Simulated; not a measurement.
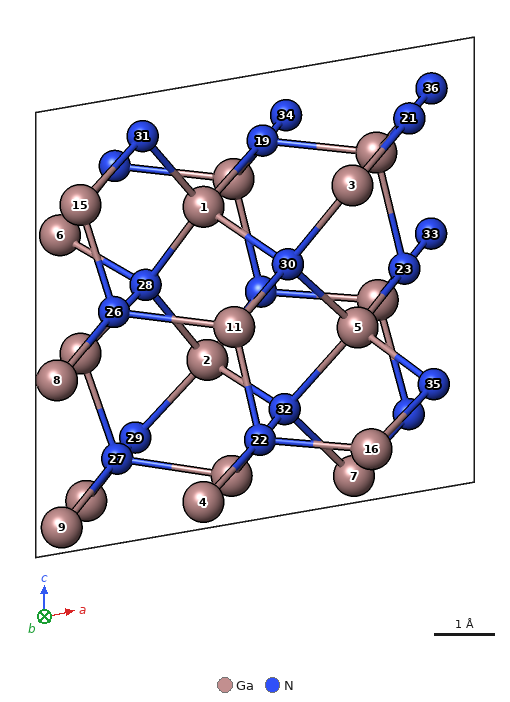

Fig. 1: The input geometry (ball-and-stick view of the cell of the calculation, along the b axis; atoms are numbered from 1 in the order of the input). Near neighbours in the crystal (not all of them lie inside the picture): Ga has 4 N at 1.85 to 2.11 Å; N has 4 Ga at 1.85 to 2.11 Å.

**Geometry relaxation, with input and output: GaN (part 1 of 3)**

System: GaN (36 atoms in the cell).
Method: DFT PBE, scalar-relativistic, plane waves, PAW, no spin polarisation.

The structure derives from a Materials Project entry. It belongs to a series of runs on one base structure; here: the perfect supercell shaken and relaxed. Figures and captions count atoms from 1; the log counts them from 0 in places.

**The input**
```yaml
crystal:
  lattice:
    - [4.8275356946, 2.7871790329, 5.2431089265]
    - [-4.8275356947, 2.7871790328, 5.2431089265]
    - [1.0e-10, -5.5743580657, 5.2431089265]
  atoms:
    - { symbol: Ga, position: [0.382764065, 0.3895001105, 0.7233531588] }
    - { symbol: Ga, position: [0.3913628831, 0.7238397239, 0.3779141109] }
    - { symbol: Ga, position: [0.722179342, 0.0603768328, 0.7137966303] }
    - { symbol: Ga, position: [0.3823836528, 0.0550302399, 0.0602403615] }
    - { symbol: Ga, position: [0.7339789889, 0.3832483209, 0.3926100002] }
    - { symbol: Ga, position: [0.0553472605, 0.7123883221, 0.714857037] }
    - { symbol: Ga, position: [0.7255918686, 0.7259597399, 0.0605530494] }
    - { symbol: Ga, position: [0.0486258769, 0.05795778, 0.3899332427] }
    - { symbol: Ga, position: [0.0594235939, 0.3908656033, 0.0576499267] }
    - { symbol: Ga, position: [0.4509984281, 0.766530505, 0.7742730142] }
    - { symbol: Ga, position: [0.452586099, 0.1130501325, 0.4414424101] }
    - { symbol: Ga, position: [0.7765966437, 0.4345268675, 0.7784993857] }
    - { symbol: Ga, position: [0.4467815348, 0.4312747697, 0.1079178156] }
    - { symbol: Ga, position: [0.7798490224, 0.7802015392, 0.4464909575] }
    - { symbol: Ga, position: [0.1020507522, 0.1194660217, 0.7750610813] }
    - { symbol: Ga, position: [0.7656341623, 0.1164088938, 0.1137860082] }
    - { symbol: Ga, position: [0.1022107076, 0.4418551474, 0.44104443] }
    - { symbol: Ga, position: [0.1152810959, 0.773389816, 0.1079473665] }
    - { symbol: "N", position: [0.5175217782, 0.5201738139, 0.8492879438] }
    - { symbol: "N", position: [0.5137770017, 0.8461051303, 0.5106536771] }
    - { symbol: "N", position: [0.8519764706, 0.1825238289, 0.8424018136] }
    - { symbol: "N", position: [0.5115201931, 0.1681298746, 0.1780154274] }
    - { symbol: "N", position: [0.8405544602, 0.5237005366, 0.5068539726] }
    - { symbol: "N", position: [0.180349955, 0.8467893446, 0.8494825829] }
    - { symbol: "N", position: [0.8504979436, 0.8495463934, 0.1782550467] }
    - { symbol: "N", position: [0.1786679332, 0.172401198, 0.5215860849] }
    - { symbol: "N", position: [0.1859583782, 0.5060660472, 0.1908643152] }
    - { symbol: "N", position: [0.2505216193, 0.5655692691, 0.5704182352] }
    - { symbol: "N", position: [0.2269529574, 0.8991295097, 0.2313380678] }
    - { symbol: "N", position: [0.5750352504, 0.2379946818, 0.561691633] }
    - { symbol: "N", position: [0.2439033985, 0.2310408674, 0.9056525268] }
    - { symbol: "N", position: [0.5676840784, 0.5727592123, 0.2373876851] }
    - { symbol: "N", position: [0.9014082349, 0.8984514241, 0.5753149463] }
    - { symbol: "N", position: [0.5707419198, 0.910509074, 0.8973672209] }
    - { symbol: "N", position: [0.9075796613, 0.2306806623, 0.2359028795] }
    - { symbol: "N", position: [0.902450582, 0.5619718725, 0.9012567774] }
basis:
  ecutwfc: 420
  xc_grid: 2
kpoints:
  mp_grid: { grid: [2, 2, 2], shift: [0.5, 0.5, 0.5] }
hamiltonian:
  xc: pbe
scf:
  occupations: { method: gaussian, width: 0.02 }
output:
  forces: true
  stress: false
  eigenvalues: true
relax:
  adjacent_minimum: "off"
  f_tol: 0.03
  max_steps: 25
```

Hardware: 8 threads of Arm Neoverse V1, 24 GiB of memory available, shared host.

Launched with:
```bash
dft run input.yaml --threads 8 --pin off --max-ram 16384MiB --backend cpu --events-out ev --progress --plain --runs-dir out
```

**Log**
```
Engine: dft, aarch64-unknown-linux-gnu
Pseudopotentials: kind: paw
Pseudopotential: Ga, paw, valence charge 13, recommended cutoff 420 eV (normal), Ga.paw
Pseudopotential: N, paw, valence charge 5, recommended cutoff 420 eV (normal), N.paw
Functional definition: PBE
  parameter kappa = 0.804
  parameter beta = 0.06672455060314922
  exchange = pbe_x(kappa = kappa, mu = beta*pi^2/3)
  correlation = pbe_c(beta = beta)
Crystal: 36 atoms, lattice volume = 423.283 Å³
Basis set: ecut = 420 eV, 8267 PW (Γ), exchange–correlation on 108×108×108 points (8 copies of the dense FFT grid, shifted against one another)
Bands: 198, of which v1, the nominal top of the filled ones, is band 162 counted from 1 (161 counted from 0)
Symmetry: 1 space group operations
Space group: P1 (ITA 1), of the structure as read, at distance tolerance 7.5e-5 Å
k-points: 4 of 8 (time reversal used)
Non-local potential: Ga, projectors of the file, l = 0: 2, l = 1: 2, l = 2: 3, l = 3: 1
Non-local potential: N, projectors of the file, l = 0: 2, l = 1: 2, l = 2: 1
PAW form: soft (Blöchl's): semilocal exchange-correlation on the pseudo side does not see the compensation charge
PAW one-centre angular grid: Ga, 590 points (default); XC on 64 Gauss nodes
PAW one-centre angular grid: N, 110 points (default); XC on 64 Gauss nodes
Initial density: superposition of atomic densities (neutral atoms: chi_scale 0, normalization atom), corrected by the library's trained network
Initial wavefunctions: pseudopotential atomic-orbital guess
Functional: x = pbe(κ = 0.804, μ = 0.2195149727645171), c = pbe(β = 0.06672455060314922)
SCF iter   1: F=—  HF=-75020.898763 eV  |F-HF|=—  |Δ(HF+E_count)|=         —  Δρ=1.05e-3  dr2=5.31e-3  ethr=1.77e-3  ⟨swp⟩=6.0  Hψ=2869  notcnv=0
preconditioner: auto → Resta (q_TF=auto, 2.609 Å⁻¹)  ε∞=4.9  [insulator: Δε(μ)=2.916 eV  Ē_g=16.350 eV  σ=0.020 eV  W_gap=1.00  n_scr=130 (ndim 8)  ℏωp=32.5 eV  f_vac=0.010  D(μ)=0.00/eV (n_scr^D=0)  ε∞_Penn≈4.9]
SCF iter   2: F=—  HF=-75020.900090 eV  |F-HF|=—  |Δ(HF+E_count)|=   1.33e-3  Δρ=5.50e-4  dr2=1.12e-3  ethr=1.64e-6  ⟨swp⟩=2.0  Hψ=1564  notcnv=0  defer=104
SCF iter   3: F=—  HF=-75020.901053 eV  |F-HF|=—  |Δ(HF+E_count)|=   9.63e-4  Δρ=2.38e-4  dr2=2.81e-4  ethr=3.47e-7  ⟨swp⟩=2.0  Hψ=1245  notcnv=0  defer=104
SCF iter   4: F=—  HF=-75020.901242 eV  |F-HF|=—  |Δ(HF+E_count)|=   1.89e-4  Δρ=7.04e-5  dr2=2.32e-5  ethr=8.67e-8  ⟨swp⟩=2.0  Hψ=1320  notcnv=0  defer=104
iter 5 did not close the SCF: its close was put off for the readings that it lacked (scf_convergence_deferred on its scf_iter line)
SCF iter   5: F=-75020.901260 eV  HF=-75020.901260 eV  |F-HF|=7.17e-7  |Δ(HF+E_count)|=   1.73e-5  Δρ=3.57e-5  dr2=4.80e-6  ethr=7.16e-9  ⟨swp⟩=2.0  Hψ=1312  notcnv=0  defer=104
SCF iter   6: F=-75020.901262 eV  HF=-75020.901262 eV  |F-HF|=2.43e-8  |Δ(HF+E_count)|=   2.20e-6  Δρ=1.22e-5  dr2=6.50e-7  ethr=1.48e-9  ⟨swp⟩=7.0  Hψ=3110  notcnv=0
SCF 1 converged in 6 iterations: F = -75020.901262 eV  dr2 = 6.50e-7
  greatest PAW one-centre occupation: 0.995 electrons in one spin orbital (limit 2), on the Ga atom at site 0 (counted from 0), in its partial waves of l = 2
relax step   1: F+E_penalty+E_count = -75020.90126194 eV  Δ(F+E_penalty+E_count) = +0.000e0 eV  max|allowed force component| = 2.244e0 eV/Å  Δτ_max = 0.0000 Å  (6 SCF iters, dr2 threshold 2.25e-5 eV, accepted)
Initial density: handed on by an earlier stage of this run
Initial wavefunctions: those handed on with the density
iter 1 solved again at ethr=7.40e-5 eV; its pass at ethr=3.10e-3 eV (dr2=2.40e-1 eV) is discarded
SCF iter   1: F=—  HF=-75022.203718 eV  |F-HF|=—  |Δ(HF+E_count)|=         —  Δρ=1.20e-2  dr2=2.40e-1  ethr=7.40e-5  ⟨swp⟩=2.0  Hψ=2791  notcnv=0  defer=121
preconditioner: auto → Resta (q_TF=auto, 2.609 Å⁻¹)  ε∞=4.9  [insulator: Δε(μ)=3.059 eV  Ē_g=16.396 eV  σ=0.020 eV  W_gap=1.00  n_scr=130 (ndim 8)  ℏωp=32.5 eV  f_vac=0.011  D(μ)=0.00/eV (n_scr^D=0)  ε∞_Penn≈4.9]
SCF iter   2: F=—  HF=-75022.153726 eV  |F-HF|=—  |Δ(HF+E_count)|=   5.00e-2  Δρ=5.97e-3  dr2=6.68e-2  ethr=7.40e-5  ⟨swp⟩=3.0  Hψ=1293  notcnv=0  defer=121
SCF iter   3: F=—  HF=-75022.142483 eV  |F-HF|=—  |Δ(HF+E_count)|=   1.12e-2  Δρ=1.56e-3  dr2=9.86e-3  ethr=2.06e-5  ⟨swp⟩=2.0  Hψ=1270  notcnv=0  defer=121
SCF iter   4: F=—  HF=-75022.140811 eV  |F-HF|=—  |Δ(HF+E_count)|=   1.67e-3  Δρ=4.47e-4  dr2=1.28e-3  ethr=3.04e-6  ⟨swp⟩=2.0  Hψ=1386  notcnv=0  defer=121
SCF iter   5: F=—  HF=-75022.140699 eV  |F-HF|=—  |Δ(HF+E_count)|=   1.12e-4  Δρ=1.57e-4  dr2=1.26e-4  ethr=3.95e-7  ⟨swp⟩=2.0  Hψ=1288  notcnv=0  defer=121
SCF iter   6: F=-75022.140673 eV  HF=-75022.140674 eV  |F-HF|=8.47e-7  |Δ(HF+E_count)|=   2.45e-5  Δρ=6.07e-5  dr2=1.60e-5  ethr=3.09e-8  ⟨swp⟩=9.2  Hψ=3691  notcnv=0
SCF 2 converged in 6 iterations: F = -75022.140673 eV  dr2 = 1.60e-5
relax step   2: F+E_penalty+E_count = -75022.14067326 eV  Δ(F+E_penalty+E_count) = -1.239e0 eV  max|allowed force component| = 1.007e0 eV/Å  Δτ_max = 0.0880 Å  (6 SCF iters, dr2 threshold 1.00e-4 eV, accepted)
SCF iter   1: F=—  HF=-75022.551814 eV  |F-HF|=—  |Δ(HF+E_count)|=         —  Δρ=7.53e-3  dr2=1.16e-1  ethr=2.59e-4  ⟨swp⟩=4.0  Hψ=1858  notcnv=0  defer=121
preconditioner: auto → Resta (q_TF=auto, 2.609 Å⁻¹)  ε∞=4.9  [insulator: Δε(μ)=3.085 eV  Ē_g=16.394 eV  σ=0.020 eV  W_gap=1.00  n_scr=130 (ndim 8)  ℏωp=32.5 eV  f_vac=0.011  D(μ)=0.00/eV (n_scr^D=0)  ε∞_Penn≈4.9]
SCF iter   2: F=—  HF=-75022.524358 eV  |F-HF|=—  |Δ(HF+E_count)|=   2.75e-2  Δρ=3.60e-3  dr2=2.69e-2  ethr=3.56e-5  ⟨swp⟩=3.0  Hψ=1511  notcnv=0  defer=121
SCF iter   3: F=—  HF=-75022.520123 eV  |F-HF|=—  |Δ(HF+E_count)|=   4.24e-3  Δρ=8.23e-4  dr2=2.65e-3  ethr=8.31e-6  ⟨swp⟩=2.2  Hψ=1317  notcnv=0  defer=121
SCF iter   4: F=—  HF=-75022.519950 eV  |F-HF|=—  |Δ(HF+E_count)|=   1.73e-4  Δρ=2.73e-4  dr2=3.70e-4  ethr=8.18e-7  ⟨swp⟩=2.0  Hψ=1316  notcnv=0  defer=121
SCF iter   5: F=-75022.519971 eV  HF=-75022.519989 eV  |F-HF|=1.80e-5  |Δ(HF+E_count)|=   3.88e-5  Δρ=7.54e-5  dr2=3.03e-5  ethr=1.96e-8  ⟨swp⟩=9.0  Hψ=3961  notcnv=0
SCF 3 converged in 5 iterations: F = -75022.519971 eV  dr2 = 3.03e-5
  greatest PAW one-centre occupation: 0.995 electrons in one spin orbital (limit 2), on the Ga atom at site 3 (counted from 0), in its partial waves of l = 2
relax step   3: F+E_penalty+E_count = -75022.51997086 eV  Δ(F+E_penalty+E_count) = -3.793e-1 eV  max|allowed force component| = 2.002e-2 eV/Å  Δτ_max = 0.0599 Å  (5 SCF iters, dr2 threshold 6.34e-5 eV, accepted)
iter 1 solved again at ethr=9.35e-9 eV; its pass at ethr=3.10e-3 eV (dr2=3.03e-5 eV) is discarded
SCF iter   1: F=—  HF=-75022.520287 eV  |F-HF|=—  |Δ(HF+E_count)|=         —  Δρ=7.54e-5  dr2=3.03e-5  ethr=9.35e-9  ⟨swp⟩=1.0  Hψ=1856  notcnv=0
preconditioner: auto → Resta (q_TF=auto, 2.609 Å⁻¹)  ε∞=4.9  [insulator: Δε(μ)=3.085 eV  Ē_g=16.384 eV  σ=0.020 eV  W_gap=1.00  n_scr=130 (ndim 8)  ℏωp=32.5 eV  f_vac=0.011  D(μ)=0.00/eV (n_scr^D=0)  ε∞_Penn≈4.9]
SCF iter   2: F=—  HF=-75022.519985 eV  |F-HF|=—  |Δ(HF+E_count)|=   3.02e-4  Δρ=4.19e-5  dr2=1.05e-5  ethr=9.35e-9  ⟨swp⟩=2.0  Hψ=1288  notcnv=0
SCF iter   3: F=—  HF=-75022.519986 eV  |F-HF|=—  |Δ(HF+E_count)|=   1.09e-6  Δρ=2.57e-5  dr2=4.23e-6  ethr=3.24e-9  ⟨swp⟩=2.0  Hψ=1277  notcnv=0
SCF iter   4: F=—  HF=-75022.519987 eV  |F-HF|=—  |Δ(HF+E_count)|=   1.08e-6  Δρ=6.19e-6  dr2=1.71e-7  ethr=1.31e-9  ⟨swp⟩=2.0  Hψ=1319  notcnv=0
SCF iter   5: F=-75022.519987 eV  HF=-75022.519987 eV  |F-HF|=6.84e-9  |Δ(HF+E_count)|=   1.25e-8  Δρ=2.36e-6  dr2=2.41e-8  ethr=3.09e-11  ⟨swp⟩=6.0  Hψ=3070  notcnv=0
SCF 4 converged in 5 iterations: F = -75022.519987 eV  dr2 = 2.41e-8
relax step   4: F+E_penalty+E_count = -75022.51998721 eV  Δ(F+E_penalty+E_count) = -1.635e-5 eV  max|allowed force component| = 2.090e-2 eV/Å  Δτ_max = 0.0000 Å  (5 SCF iters, accepted)
```

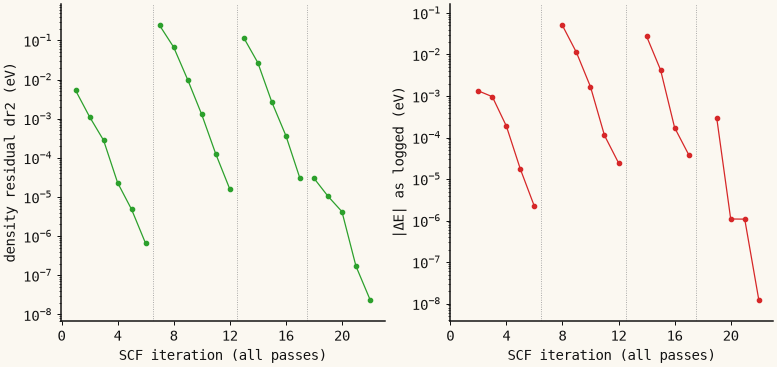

Fig. 2: Convergence of the self-consistent field: density residual dr2 and size of the energy change against the SCF iteration. The dotted lines part the SCF passes of the relaxation: geometry steps, rejected trials and re-solves on a re-selected basis. The passes take 6, 6, 5 and 5 iterations.

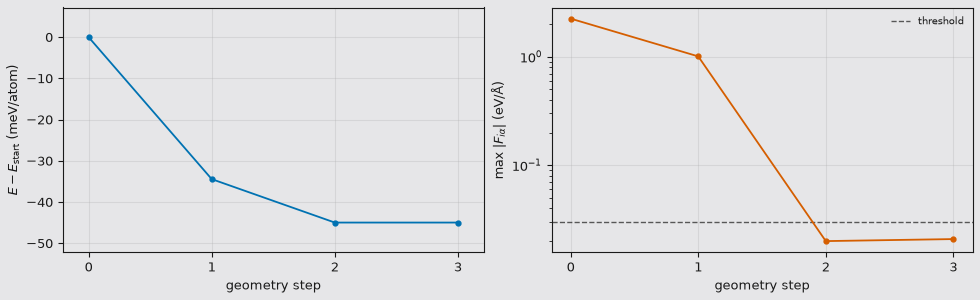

Fig. 3: Progress of the relaxation, step by step (the first geometry is step 0 here and step 1 in the log).

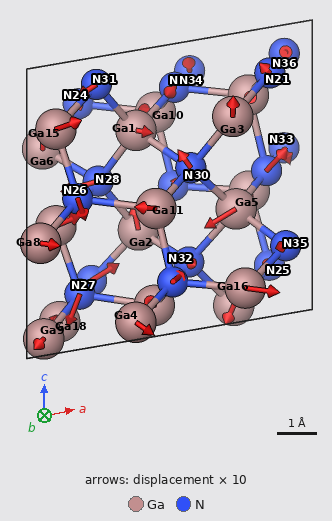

Fig. 4: The starting structure with the displacements as red arrows, magnified 10 times (ball-and-stick view of the cell of the calculation, along the b axis). After 3 geometry steps the energy has fallen by 45.0 meV per atom. Largest force component: 2.2 eV/Å at the start, 0.021 eV/Å at the end. The largest moves, 0.10 Å, are those of Ga5, Ga16, N22, N23 and N28. By element the largest moves are N 0.10 Å, Ga 0.10 Å. The cell doesn't change. Distances before and after: Ga17–N28 2.108 → 1.976 Å, Ga10–N19 1.852 → 1.966 Å, Ga5–N32 2.072 → 1.967 Å, Ga15–N21 1.866 → 1.967 Å. Among the angles that change: Ga5–N23–Ga14 116.9° → 109.2°, Ga6–N28–Ga17 101.5° → 109.2°, N22–Ga16–N35 116.4° → 109.2°. The space group (tolerance 0.01 Å) goes from P1 (No. 1) to P6_3mc (No. 186). (Atoms are counted from 1 in the order of the input.)

The PBE relaxation behind this (36 atoms in its input) took 42 s of wall time on 8 threads of Arm Neoverse V1. The machine was shared with other jobs. The program was a development build.
